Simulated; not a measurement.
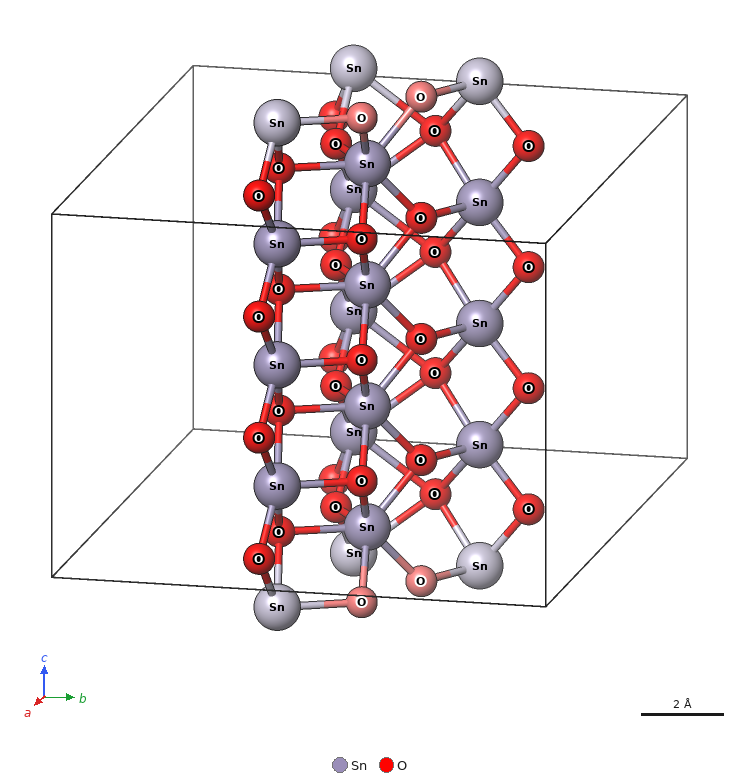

Figure 1. The input geometry (ball-and-stick view of the 3 repeat of the cell, with the vacuum cut short, seen slightly off an axis; neighbours outside the cell are drawn fainter). An atom can appear more than once, as a periodic image.

# SnO$_{2}$: single-point calculation

SnO$_{2}$ (12 atoms in the cell), computed with DFT, PBE, plane waves, PAW, no spin polarisation.

The structure derives from an entry of the Crystallography Open Database.

### The program's output
```
Engine: dft, aarch64-unknown-linux-gnu
Pseudopotentials: kind: paw
Pseudopotential: Sn, paw, valence charge 14, recommended cutoff 420 eV (normal), Sn.paw
Pseudopotential: O, paw, valence charge 6, recommended cutoff 420 eV (normal), O.paw
Functional definition: PBE
  parameter kappa = 0.804
  parameter beta = 0.06672455060314922
  exchange = pbe_x(kappa = kappa, mu = beta*pi^2/3)
  correlation = pbe_c(beta = beta)
Crystal: 12 atoms, lattice volume = 769.146 Å³
Basis set: ecut = 420 eV, 15015 PW (Γ), exchange–correlation on 216×216×48 points (8 copies of the dense FFT grid, shifted against one another)
Bands: 64, of which v1, the nominal top of the filled ones, is band 52 counted from 1 (51 counted from 0)
Symmetry: 2 space group operations
Space group: Pm (ITA 6), of the structure as read, at distance tolerance 9.2e-5 Å
k-points: 6 of 10
Non-local potential: Sn, projectors of the file, l = 0: 2, l = 1: 2, l = 2: 2, l = 3: 2
Non-local potential: O, projectors of the file, l = 0: 2, l = 1: 2, l = 2: 1
PAW form: soft (Blöchl's): semilocal exchange-correlation on the pseudo side does not see the compensation charge
PAW one-centre angular grid: Sn, 590 points (default); XC on 64 Gauss nodes
PAW one-centre angular grid: O, 110 points (default); XC on 64 Gauss nodes
Initial density: superposition of atomic densities (neutral atoms: chi_scale 0, normalization atom), corrected by the library's trained network
Initial wavefunctions: pseudopotential atomic-orbital guess
Functional: x = pbe(κ = 0.804, μ = 0.2195149727645171), c = pbe(β = 0.06672455060314922)
SCF iter   1: F=—  HF=-28630.664980 eV  |F-HF|=—  |Δ(HF+E_count)|=         —  Δρ=2.06e-3  dr2=5.25e-2  ethr=1.77e-3  ⟨swp⟩=8.8  Hψ=1818  notcnv=0  defer=8
preconditioner: auto → Resta (q_TF=auto, 1.955 Å⁻¹)  ε∞=1.6  [insulator: Δε(μ)=1.587 eV  Ē_g=17.491 eV  σ=0.050 eV  W_gap=1.00  n_scr=68 (ndim 8)  ℏωp=13.7 eV  f_vac=0.752  D(μ)=0.00/eV (n_scr^D=0)  ε∞_Penn≈1.6  vacuum switching on, ρ_ref=2.2e-2 e/Å³]
SCF iter   2: F=—  HF=-28630.660067 eV  |F-HF|=—  |Δ(HF+E_count)|=   4.91e-3  Δρ=1.74e-3  dr2=2.43e-2  ethr=5.05e-5  ⟨swp⟩=2.7  Hψ=752  notcnv=0  defer=43
SCF iter   3: F=—  HF=-28630.658901 eV  |F-HF|=—  |Δ(HF+E_count)|=   1.17e-3  Δρ=1.12e-3  dr2=1.10e-2  ethr=2.34e-5  ⟨swp⟩=2.2  Hψ=538  notcnv=0  defer=19
automatic band count: iteration 3 solves 60 bands in place of 64: the levels show a gap, and the empty bands left out lie too high to hold charge; the band table lists the bands solved (type scf.n_extra_bands for more)
SCF iter   4: F=—  HF=-28630.658202 eV  |F-HF|=—  |Δ(HF+E_count)|=   7.00e-4  Δρ=3.21e-4  dr2=9.04e-4  ethr=1.06e-5  ⟨swp⟩=2.0  Hψ=412  notcnv=0  defer=19
SCF iter   5: F=—  HF=-28630.658688 eV  |F-HF|=—  |Δ(HF+E_count)|=   4.86e-4  Δρ=1.69e-4  dr2=2.43e-4  ethr=8.69e-7  ⟨swp⟩=2.0  Hψ=486  notcnv=0  defer=19
SCF iter   6: F=—  HF=-28630.658751 eV  |F-HF|=—  |Δ(HF+E_count)|=   6.28e-5  Δρ=4.03e-5  dr2=9.09e-6  ethr=2.34e-7  ⟨swp⟩=2.0  Hψ=471  notcnv=0  defer=19
SCF iter   7: F=—  HF=-28630.659024 eV  |F-HF|=—  |Δ(HF+E_count)|=   2.74e-4  Δρ=2.88e-5  dr2=6.14e-6  ethr=8.74e-9  ⟨swp⟩=3.5  Hψ=817  notcnv=0  defer=19
SCF iter   8: F=—  HF=-28630.659024 eV  |F-HF|=—  |Δ(HF+E_count)|=   7.01e-7  Δρ=7.62e-6  dr2=2.89e-7  ethr=5.90e-9  ⟨swp⟩=2.0  Hψ=448  notcnv=0  defer=19
SCF iter   9: F=—  HF=-28630.659024 eV  |F-HF|=—  |Δ(HF+E_count)|=   5.09e-7  Δρ=4.04e-6  dr2=1.13e-7  ethr=2.78e-10  ⟨swp⟩=2.3  Hψ=559  notcnv=0  defer=19
SCF iter  10: F=—  HF=-28630.659024 eV  |F-HF|=—  |Δ(HF+E_count)|=   1.65e-8  Δρ=1.65e-6  dr2=1.69e-8  ethr=1.09e-10  ⟨swp⟩=2.2  Hψ=527  notcnv=0  defer=19
SCF iter  11: F=—  HF=-28630.659024 eV  |F-HF|=—  |Δ(HF+E_count)|=   2.96e-8  Δρ=5.45e-7  dr2=1.62e-9  ethr=1.63e-11  ⟨swp⟩=2.0  Hψ=492  notcnv=0  defer=19
SCF iter  12: F=-28630.659024 eV  HF=-28630.659024 eV  |F-HF|=1.01e-9  |Δ(HF+E_count)|=   7.68e-9  Δρ=2.90e-7  dr2=4.94e-10  ethr=1.00e-12  ⟨swp⟩=14.8  Hψ=1806  notcnv=0
SCF 1 converged in 12 iterations: F = -28630.659024 eV  dr2 = 4.94e-10
  greatest PAW one-centre occupation: 0.996 electrons in one spin orbital (limit 2), on the Sn atom at site 3 (counted from 0), in its partial waves of l = 2
```

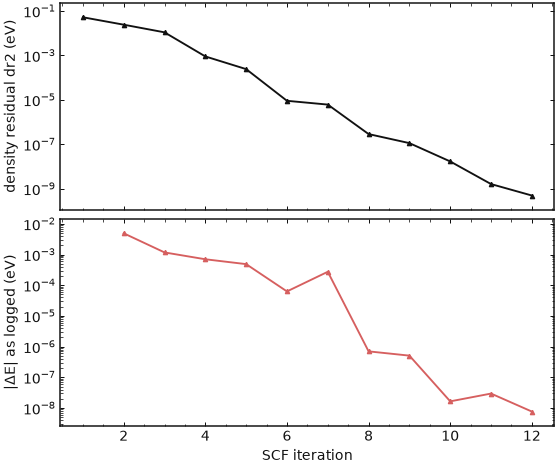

Figure 2. Convergence of the self-consistent field: density residual dr2 and size of the energy change against the SCF iteration. The residual falls at every step.

```
SCF converged after 12 iterations
Free energy (F): -28630.659024 eV
Harris-Foulkes:  -28630.659024 eV  (|F-HF|=1.01e-9)
Internal energy: -28630.659024 eV  (E = F + TS)
E sigma→0 (E₀):  -28630.659024 eV
Fermi energy:    -3.424911 eV
--- Per-component energies (eV) ---
  E_band       = -1643.175844
  E_kinetic    = 2144.588688
  E_local      = -51528.045414  (includes V_loc(G=0)·N_el)
  E_nonlocal   = 265.027668
  E_hartree    = 25179.147972
  E_xc         = -2106.784119
  E_vxc        = -1122.310886  (∫ρ·V_xc dr)
  E_paw        = -17844.251452  (= ΣΔE_a)
  E_vpaw       = -1760.751474  (= ΣTr[D̂ρ^β])
  E_aug_tail   = 0.019068  (compensation charges beyond the density's cutoff)
  E_ewald      = 15259.638566
  E_smearing   = -0.000000  (= −TS)
  E_closure    = -0.000000  (closes the sum)
  Σ components = -28630.659024   (vs F -28630.659024, Δ=0.00e0)
--- Forces (eV/Å), atoms counted from 1 ---
  atom   1  Sn    -0.00931854    -0.00442336     0.00000000
  atom   2  Sn    -0.00111841    -0.00086525     0.00000000
  atom   3  Sn    -0.00514244    -0.00306515     0.00000000
  atom   4  Sn    -0.00332604    -0.00335296     0.00000000
  atom   5  O     -0.00106339    -0.00201906     0.00000000
  atom   6  O      0.00094874     0.00205368     0.00000000
  atom   7  O      0.00059307     0.00191434     0.00000000
  atom   8  O      0.00355085     0.00211627     0.00000000
  atom   9  O      0.00658655     0.00523087     0.00000000
  atom  10  O      0.00052742     0.00243984     0.00000000
  atom  11  O      0.00335776     0.00164816     0.00000000
  atom  12  O      0.00440910    -0.00167771     0.00000000
  max |Σ_I F_I| component: 4.67e-6 eV/Å
--- Stress (GPa, compression-positive) ---
        0.004683      -0.003593       0.000000
       -0.003593      -0.001382       0.000000
        0.000000       0.000000      -0.000318
  P = ⅓ Tr σ = 0.0010 GPa (0.010 kbar)
--- Band table (eV; the first three rows and the last of 6) ---
  k-point 0: bands = ["-25.2918", "-25.2125", "-25.1038", "-24.9824", "-24.7773", "-24.7201", "-24.7095", "-24.7033", "-24.6975", "-24.6483", "-24.6173", "-24.5690", "-24.5012", "-24.3906", "-24.3858", "-24.3209", "-24.2438", "-24.0914", "-24.0842", "-24.0616", "-22.6112", "-22.0166", "-21.2751", "-20.9329", "-20.5824", "-20.5074", "-20.4717", "-20.1444", "-11.3711", "-10.2078", "-9.1888", "-8.5187", "-8.0596", "-7.5405", "-7.0321", "-6.9897", "-6.5182", "-6.2927", "-6.1904", "-6.0023", "-5.8607", "-5.7055", "-5.4433", "-5.2774", "-5.0877", "-5.0612", "-4.9817", "-4.9748", "-4.9532", "-4.8428", "-4.6906", "-4.6133", "-2.6678", "-1.5972", "-0.9254", "-0.6551", "1.1179", "1.5265", "2.1832", "2.2556"]
  k-point 1: bands = ["-25.2505", "-25.1721", "-25.0818", "-24.9681", "-24.7817", "-24.7632", "-24.7357", "-24.6953", "-24.6821", "-24.6521", "-24.6353", "-24.6051", "-24.5183", "-24.4312", "-24.3808", "-24.3357", "-24.2395", "-24.1788", "-24.0827", "-24.0664", "-22.5354", "-21.9176", "-21.2309", "-20.8827", "-20.4873", "-20.3860", "-20.3478", "-20.0817", "-11.3399", "-10.1691", "-9.2487", "-8.5958", "-8.1170", "-7.5542", "-7.4869", "-6.9643", "-6.8696", "-6.5769", "-6.4209", "-6.0454", "-5.7599", "-5.7236", "-5.5896", "-5.4897", "-5.2979", "-5.1928", "-5.0547", "-4.9416", "-4.9161", "-4.8347", "-4.7520", "-4.6251", "-2.2567", "-1.2896", "-0.6919", "-0.4296", "1.2869", "1.6973", "2.2745", "2.4438"]
  k-point 2: bands = ["-25.1549", "-25.1073", "-25.0841", "-24.9667", "-24.8712", "-24.7942", "-24.7639", "-24.7297", "-24.6895", "-24.6657", "-24.6367", "-24.6166", "-24.5666", "-24.4409", "-24.3793", "-24.3751", "-24.3399", "-24.2052", "-24.1197", "-24.0272", "-22.3277", "-21.6726", "-21.1304", "-20.7885", "-20.3051", "-20.0870", "-20.0361", "-19.8115", "-11.2820", "-10.1127", "-9.5524", "-9.1163", "-8.2308", "-8.0275", "-7.6754", "-7.4905", "-7.1861", "-7.0311", "-6.6326", "-6.4945", "-6.3793", "-6.1027", "-5.7146", "-5.6365", "-5.4765", "-5.2360", "-5.0865", "-4.9205", "-4.8469", "-4.8170", "-4.6490", "-4.5243", "-1.4059", "-0.6959", "-0.3207", "0.0252", "1.4987", "1.9081", "2.4181", "2.6506"]
  k-point 5: bands = ["-25.3833", "-25.3401", "-25.1869", "-25.0616", "-25.0279", "-24.8680", "-24.7674", "-24.7201", "-24.7073", "-24.6749", "-24.5795", "-24.5710", "-24.4942", "-24.4120", "-24.3657", "-24.2827", "-24.2269", "-24.1648", "-24.1492", "-23.8436", "-21.3828", "-21.2781", "-20.8884", "-20.6748", "-20.1841", "-19.3416", "-19.1029", "-18.8554", "-11.3764", "-11.1228", "-10.6942", "-10.5460", "-8.8293", "-8.8278", "-8.4043", "-8.3252", "-8.0626", "-7.9685", "-7.6931", "-7.1894", "-6.2596", "-6.0295", "-5.8990", "-5.4324", "-5.4125", "-5.1533", "-5.0025", "-4.7745", "-4.6747", "-4.6408", "-4.3801", "-4.1820", "-1.5364", "0.2255", "0.3705", "0.6610", "1.1365", "1.9585", "2.4893", "3.1734"]
```

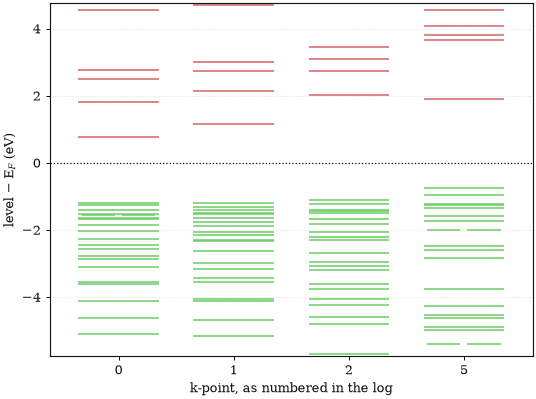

Figure 3. Kohn–Sham levels near the Fermi level (dotted) at the few k-points that the log prints; levels within 0.02 eV of each other stand side by side. Among these points the highest filled and lowest empty levels are 1.51 eV apart, which is the gap on the mesh.

This output came from the following input.

### The input
```yaml
crystal:
  lattice:
    - [15.7, 0.0, 0.0]
    - [0.0, 16.0, 0.0]
    - [0.0, 0.0, 3.0618859943]
  atoms:
    - { symbol: Sn, position: [0.5179445543, 0.4717725423, 0.0] }
    - { symbol: Sn, position: [0.3119009159, 0.4022836975, 0.5] }
    - { symbol: Sn, position: [0.3445410822, 0.608291964, 0.5] }
    - { symbol: Sn, position: [0.6691140662, 0.365789907, 0.5] }
    - { symbol: O, position: [0.2446794317, 0.3564480247, 0.0] }
    - { symbol: O, position: [0.2941739947, 0.5268349045, 0.0] }
    - { symbol: O, position: [0.5778208078, 0.3476230509, 0.0] }
    - { symbol: O, position: [0.6086734536, 0.484471647, 0.5] }
    - { symbol: O, position: [0.4082078688, 0.3973871525, 0.0] }
    - { symbol: O, position: [0.3522757885, 0.6870005171, 0.0] }
    - { symbol: O, position: [0.7499989186, 0.3561923621, 0.0] }
    - { symbol: O, position: [0.4594506799, 0.5433336385, 0.5] }
basis:
  ecutwfc: 420
kpoints:
  mp_grid: { grid: [1, 1, 10] }
hamiltonian:
  xc: pbe
scf:
  occupations: { method: gaussian, width: 0.05 }
  convergence: { dr2_threshold: 1.0e-09 }
output:
  forces: true
  eigenvalues: true
  stress: true
```

Run as:
```bash
dft run input.yaml --threads 4 --pin off --max-ram 11264MiB --backend cpu --events-out ev --progress --plain --runs-dir out
```

### Summary

| quantity | value |
| --- | --- |
| outcome | converged |
| electrons treated | 104 |
| free energy | −28630.6590 eV |
| Fermi energy | −3.425 eV |
| gap on the k-point mesh | 1.51 eV |
| largest force (length of the vector) | 0.010 eV/Å |
| hardware | 4 threads of Arm Neoverse V2, 24 GiB of memory available, shared host |
| wall time | 8.2 s (CPU time 32 s) |
| peak memory | 1.3 GiB |

### Notes

Settings chosen away from the usual ones: scf.convergence.dr2_threshold set to 1e-09.
